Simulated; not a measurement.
**BO+ (triplet): correlated methods under varied settings**

What do other methods and options give for BO+ (triplet) at this geometry, and how long do they take?

Computed with an electronic-structure code, Gaussian basis. Level: the settings change from run to run.

21 further runs of the same task are left out: 2 for a known fault of the program, 8 that didn't finish, 11 set aside as unsound or not needed. Runs told in other sessions of the task aren't counted.

### Step 1. The system

The geometry is a PBE0/def2-TZVP stationary point (not a proven minimum) of the parent state, kept for this charge and spin.

2 atoms, charge 1, spin multiplicity 3.

Atoms are counted from 1 here; the program's logs count them from 0.

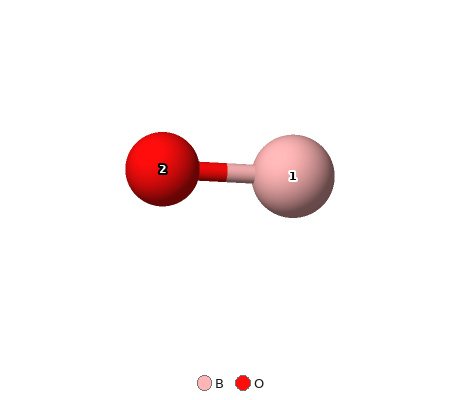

The structure; boron pink, oxygen red; atoms are numbered from 1 in the order of the file.

### Step 2. MP2 on UHF/def2-SVP

Input file in.yaml:

```yaml
crystal:
  periodic: [false, false, false]
  atoms:
    - {symbol: B, position_ang: [0.000000, 0.000000, 0.000000]}
    - {symbol: O, position_ang: [0.000000, 0.000000, 1.403204]}
basis:
  gaussian: {orbitals: def2-SVP}
total_charge: 1
magnetization: {spin_polarized: true, initial_magnetization: 2}
correlation: {method: mp2, electrons: all}
```

Run with:

```console
> dft run in.yaml --threads 1 --pin off --events-out ev --progress --plain --max-ram 2393MiB
```

Standard output:

```text
Functional definition: HF
  name "HF"
  cite "Fock, Z. Phys. 61, 126 (1930) doi:10.1007/BF01340294"
  parent pbe
  exchange = exact_x
  correlation = 0
274 factors; integrals over basis functions are off by at most 1.2e-3 eV
mean field evaluation 1: about -2688.9150 eV, gradient 3.2e1 eV
mean field evaluation 2: about -2688.9160 eV, gradient 3.2e1 eV
mean field evaluation 4: about -2693.8375 eV, gradient 2.8e0 eV
mean field evaluation 8: about -2693.9636 eV, gradient 1.8e-1 eV
mean field evaluation 16: about -2693.9644 eV, gradient 6.2e-2 eV
mean field evaluation 32: about -2693.9645 eV, gradient 2.9e-6 eV
mean field -2693.96447204 eV, -99.0013683127 hartree, gradient 2.9e-6 eV, S^2 2.005585; 1 other end points of the search recorded, 0 dependent functions left out
reference -2693.96447204 eV, -99.0013683127 hartree; 7, 5 occupied and 21, 23 virtual orbitals, 274 factors
second order -4.82676727 eV of doubles, -0.00000000 eV of singles
Total energy: -2698.79123931 eV, -99.1787487381 hartree
```

Run time: 0.12 s. Hardware: 1 thread of Arm Neoverse V2, shared host.

From the report: ⟨S²⟩ of the determinant 2.006 (pure triplet: 2.00).

### Step 3. NEVPT4(SD)(6,6)/cc-pVDZ

Input file in.yaml:

```yaml
crystal:
  periodic: [false, false, false]
  atoms:
    - {symbol: B, position_ang: [0.000000, 0.000000, 0.000000]}
    - {symbol: O, position_ang: [0.000000, 0.000000, 1.403204]}
basis:
  gaussian: {orbitals: cc-pVDZ, point_charges: [{charge: 0.50, position_ang: [4.924, 0.539, -0.205]}]}
total_charge: 1
magnetization: {spin_polarized: false, initial_magnetization: 2}
correlation: {method: fic_nevpt4_sd, electrons: valence, active_space: {window: {electrons: 6, orbitals: 6}, states: [{multiplicity: 3, weights: [1, 0.5]}]}}
scf: {lower_state_search: off}
```

The command is unchanged.

Standard output:

```text
Functional definition: HF
  name "HF"
  cite "Fock, Z. Phys. 61, 126 (1930) doi:10.1007/BF01340294"
  parent pbe
  exchange = exact_x
  correlation = 0
these checks for a lower state are left out or cut short: stability, starts, cluster_reference, orbital_swaps, neighbouring_geometries, increment
462 factors; integrals over basis functions are off by at most 1.6e-7 eV
mean field evaluation 1: about -2690.2435 eV, gradient 4.0e1 eV
mean field evaluation 2: about -2690.2446 eV, gradient 4.0e1 eV
mean field evaluation 4: about -2694.6626 eV, gradient 4.9e0 eV
mean field evaluation 8: about -2694.8789 eV, gradient 3.0e-1 eV
mean field evaluation 16: about -2694.8801 eV, gradient 2.8e-6 eV
mean field -2694.88013555 eV, -99.0350183262 hartree, gradient 2.9e-6 eV, S^2 2.000000; 0 other end points of the search recorded, 0 dependent functions left out
reference -2694.88013555 eV, -99.0350183262 hartree; 7, 5 occupied and 21, 23 virtual orbitals, 462 factors
state -2696.59630077 eV, -99.0980862346 hartree
state -2695.77607629 eV, -99.0679435411 hartree
state -2696.59630077 eV, -99.0980862346 hartree; corrected -2700.34158839 eV, -99.2357230161 hartree
state -2695.77607629 eV, -99.0679435411 hartree; corrected -2700.27861837 eV, -99.2334089104 hartree
Total energy: -2700.32059838 eV, -99.2349516475 hartree
Checks for a lower state left out: stability, starts, cluster_reference, orbital_swaps, neighbouring_geometries, increment
```

Wall time 1 s (1 thread of Arm Neoverse V2, shared host).

From the report: 400 determinants; active occupations (of the averaged states) 1.97, 1.64, 1.33, 1.00, 0.03, 0.03.

### Step 4. BCCD on UHF/def2-SVP

Input file in.yaml:

```yaml
crystal:
  periodic: [false, false, false]
  atoms:
    - {symbol: B, position_ang: [0.000000, 0.000000, 0.000000]}
    - {symbol: O, position_ang: [0.000000, 0.000000, 1.403204]}
basis:
  gaussian: {orbitals: def2-SVP}
total_charge: 1
magnetization: {spin_polarized: true, initial_magnetization: 2}
correlation: {method: bccd, electrons: outside_noble_gas}
```

Same command.

Standard output:

```text
Functional definition: HF
  name "HF"
  cite "Fock, Z. Phys. 61, 126 (1930) doi:10.1007/BF01340294"
  parent pbe
  exchange = exact_x
  correlation = 0
274 factors; integrals over basis functions are off by at most 1.2e-3 eV
mean field evaluation 1: about -2688.9150 eV, gradient 3.2e1 eV
mean field evaluation 2: about -2688.9160 eV, gradient 3.2e1 eV
mean field evaluation 4: about -2693.8375 eV, gradient 2.8e0 eV
mean field evaluation 8: about -2693.9636 eV, gradient 1.8e-1 eV
mean field evaluation 16: about -2693.9458 eV, gradient 8.0e-1 eV
mean field evaluation 32: about -2693.9645 eV, gradient 2.9e-6 eV
mean field evaluation 64: about -2686.6125 eV, gradient 3.4e0 eV
mean field evaluation 96: about -2691.1921 eV, gradient 2.0e-1 eV
mean field evaluation 128: about -2687.1524 eV, gradient 8.5e-3 eV
mean field evaluation 160: about -2687.4082 eV, gradient 1.7e-3 eV
mean field -2693.96447204 eV, -99.0013683127 hartree, gradient 2.9e-6 eV, S^2 2.005585; 3 other end points of the search recorded, 0 dependent functions left out
determinant -2693.96447204 eV, -99.0013683127 hartree, with singles and doubles -2699.17386096 eV, -99.1928098245 hartree
determinant -2691.19156886 eV, -98.8994660005 hartree, with singles and doubles -2696.62896882 eV, -99.0992867634 hartree
determinant -2690.53251124 eV, -98.8752460797 hartree, with singles and doubles -2695.58499732 eV, -99.0609215182 hartree
2 core orbitals not correlated: weight in the atoms' cores, before any rotation towards them, 1.000 or more for the frozen orbitals, at most 0.000 for the correlated occupied ones
reference -2693.96447204 eV, -99.0013683127 hartree; 5, 3 occupied and 21, 23 virtual orbitals, 274 factors
second order -4.73425770 eV of doubles, -0.00000000 eV of singles
cycle   1  -5.17216360 eV  change    3.7e-2 eV  update   1.9e-2
cycle   2  -5.17127303 eV  change    8.9e-4 eV  update   5.2e-3
cycle   3  -5.17489285 eV  change   -3.6e-3 eV  update   2.1e-3
cycle   4  -5.17326094 eV  change    1.6e-3 eV  update   6.2e-4
cycle   5  -5.17371640 eV  change   -4.6e-4 eV  update   3.8e-4
cycle   6  -5.17396214 eV  change   -2.5e-4 eV  update   1.7e-4
cycle   7  -5.17404746 eV  change   -8.5e-5 eV  update   9.8e-5
cycle   8  -5.17404298 eV  change    4.5e-6 eV  update   4.0e-5
cycle   9  -5.17403898 eV  change    4.0e-6 eV  update   1.6e-5
cycle  10  -5.17403468 eV  change    4.3e-6 eV  update   6.2e-6
Total energy: -2699.13850672 eV, -99.1915105801 hartree
```

Wall time 0.63 s (1 thread of Arm Neoverse V2, shared host).

From the report: ⟨S²⟩ of the determinant 2.006 (pure triplet: 2.00); correlation -5.1740 eV; largest double amplitude 0.06.

### Step 5. HF (UHF)/6-31++G**

Input file in.yaml:

```yaml
crystal:
  periodic: [false, false, false]
  atoms:
    - {symbol: B, position_ang: [0.000000, 0.000000, 0.000000]}
    - {symbol: O, position_ang: [0.000000, 0.000000, 1.403204]}
basis:
  gaussian: {orbitals: "6-31++G**"}
total_charge: 1
magnetization: {spin_polarized: true, initial_magnetization: 2}
hamiltonian: {xc: hf}
accuracy: high
output: {orbitals: {seedname: orbitals}}
```

Launched as before.

Standard output:

```text
Functional definition: HF
  name "HF"
  cite "Fock, Z. Phys. 61, 126 (1930) doi:10.1007/BF01340294"
  parent pbe
  exchange = exact_x
  correlation = 0
626 factors; integrals over basis functions are off by at most 3.3e-9 eV
mean field evaluation 1: about -2690.9482 eV, gradient 3.4e1 eV
mean field evaluation 2: about -2690.9541 eV, gradient 3.4e1 eV
mean field evaluation 4: about -2696.1769 eV, gradient 3.0e0 eV
mean field evaluation 8: about -2696.3190 eV, gradient 2.1e-1 eV
mean field evaluation 16: about -2695.9600 eV, gradient 3.5e0 eV
mean field -2696.32017624 eV, -99.0879388455 hartree, gradient 6.6e-8 eV, S^2 2.007212; 0 other end points of the search recorded, 0 dependent functions left out
reference -2696.32017624 eV, -99.0879388455 hartree; 7, 5 occupied and 31, 33 virtual orbitals, 626 factors
Total energy: -2696.32017624 eV, -99.0879388455 hartree
```

Run time: 0.24 s. Hardware: 1 thread of Arm Neoverse V2, shared host.

From the report: ⟨S²⟩ of the determinant 2.007 (pure triplet: 2.00).

### Step 6. CCSD(T) on ROHF/cc-pVDZ

Input file in.yaml:

```yaml
crystal:
  periodic: [false, false, false]
  atoms:
    - {symbol: B, position_ang: [0.000000, 0.000000, 0.000000]}
    - {symbol: O, position_ang: [0.000000, 0.000000, 1.403204]}
basis:
  gaussian: {orbitals: cc-pVDZ}
total_charge: 1
magnetization: {spin_polarized: false, initial_magnetization: 2}
correlation: {method: ccsd_t, electrons: outside_noble_gas, diis_vectors: 2}
accuracy: high
output: {forces: true}
```

Launched as before.

Standard output:

```text
Functional definition: HF
  name "HF"
  cite "Fock, Z. Phys. 61, 126 (1930) doi:10.1007/BF01340294"
  parent pbe
  exchange = exact_x
  correlation = 0
514 factors; integrals over basis functions are off by at most 2.7e-9 eV
mean field evaluation 1: about -2691.6778 eV, gradient 4.0e1 eV
mean field evaluation 2: about -2691.6788 eV, gradient 4.0e1 eV
mean field evaluation 4: about -2696.1110 eV, gradient 4.9e0 eV
mean field evaluation 8: about -2696.3252 eV, gradient 3.0e-1 eV
mean field evaluation 16: about -2690.1958 eV, gradient 4.4e1 eV
mean field evaluation 32: about -2693.0252 eV, gradient 2.9e-1 eV
mean field evaluation 64: about -2693.0256 eV, gradient 8.1e-3 eV
mean field evaluation 96: about -2689.2671 eV, gradient 1.8e-2 eV
mean field -2696.32631295 eV, -99.0881643653 hartree, gradient 1.6e-8 eV, S^2 2.000000; 4 other end points of the search recorded, 0 dependent functions left out
mean field evaluation 128: about -2696.4081 eV, gradient 1.9e0 eV
determinant -2696.32631295 eV, -99.0881643653 hartree, with singles and doubles -2701.67656752 eV, -99.2847825941 hartree
determinant -2693.35978980 eV, -98.9791466504 hartree, with singles and doubles -2698.95564214 eV, -99.1847904309 hartree
determinant -2693.02560088 eV, -98.9668654340 hartree, with singles and doubles -2698.25173560 eV, -99.1589223427 hartree
2 core orbitals not correlated: weight in the atoms' cores, before any rotation towards them, 1.000 or more for the frozen orbitals, at most 0.000 for the correlated occupied ones
reference -2696.32631295 eV, -99.0881643653 hartree; 5, 3 occupied and 21, 23 virtual orbitals, 514 factors
second order -4.80615551 eV of doubles, -0.07391655 eV of singles
cycle   1  -5.35210017 eV  change   -1.8e-3 eV  update   1.3e-3
cycle   2  -5.35323397 eV  change   -1.1e-3 eV  update   9.7e-4
cycle   3  -5.35360530 eV  change   -3.7e-4 eV  update   3.8e-4
cycle   4  -5.35370098 eV  change   -9.6e-5 eV  update   1.6e-4
cycle   5  -5.35394437 eV  change   -2.4e-4 eV  update   8.7e-5
cycle   6  -5.35401701 eV  change   -7.3e-5 eV  update   4.3e-5
cycle   7  -5.35405463 eV  change   -3.8e-5 eV  update   2.7e-5
cycle   8  -5.35406193 eV  change   -7.3e-6 eV  update   1.8e-5
cycle   9  -5.35405907 eV  change    2.9e-6 eV  update   1.1e-5
cycle  10  -5.35404179 eV  change    1.7e-5 eV  update   6.3e-6
cycle  11  -5.35403557 eV  change    6.2e-6 eV  update   3.2e-6
cycle  12  -5.35403385 eV  change    1.7e-6 eV  update   1.4e-6
cycle  13  -5.35403249 eV  change    1.4e-6 eV  update   9.8e-7
cycle  14  -5.35403179 eV  change    7.1e-7 eV  update   6.0e-7
cycle  15  -5.35403237 eV  change   -5.8e-7 eV  update   3.3e-7
cycle  16  -5.35403236 eV  change    7.7e-9 eV  update   1.3e-7
cycle  17  -5.35403251 eV  change   -1.5e-7 eV  update   5.0e-8
cycle  18  -5.35403251 eV  change   -8.1e-9 eV  update   2.8e-8
cycle  19  -5.35403232 eV  change    1.9e-7 eV  update   5.9e-8
cycle  20  -5.35403229 eV  change    3.3e-8 eV  update   2.4e-8
cycle  21  -5.35403227 eV  change    2.0e-8 eV  update   1.2e-8
cycle  22  -5.35403225 eV  change    1.4e-8 eV  update   6.0e-9
cycle  23  -5.35403225 eV  change    5.1e-9 eV  update   3.0e-9
cycle  24  -5.35403225 eV  change    2.0e-9 eV  update   1.3e-9
cycle  25  -5.35403225 eV  change  -1.8e-10 eV  update  6.3e-10
perturbative correction -0.17919116 eV, -0.0065851537 hartree
the calculation of the forces begins
Total energy: -2701.85953636 eV, -99.2915065750 hartree
Atom 0 at     0.000000     0.000000     0.000000 Å, force    -0.000000    -0.000000     2.910041 eV/Å
Atom 1 at     0.000000     0.000000     1.403204 Å, force     0.000000     0.000000    -2.910041 eV/Å
Dipole moment:    -0.000000    -0.000000    -0.717334 e Å
```

Run time: 1.5 s. Hardware: 1 thread of Arm Neoverse V2, shared host.

From the report: correlation -5.5332 eV; T1 0.033; largest double amplitude 0.06.

(Part 1 of 2 ends here.)
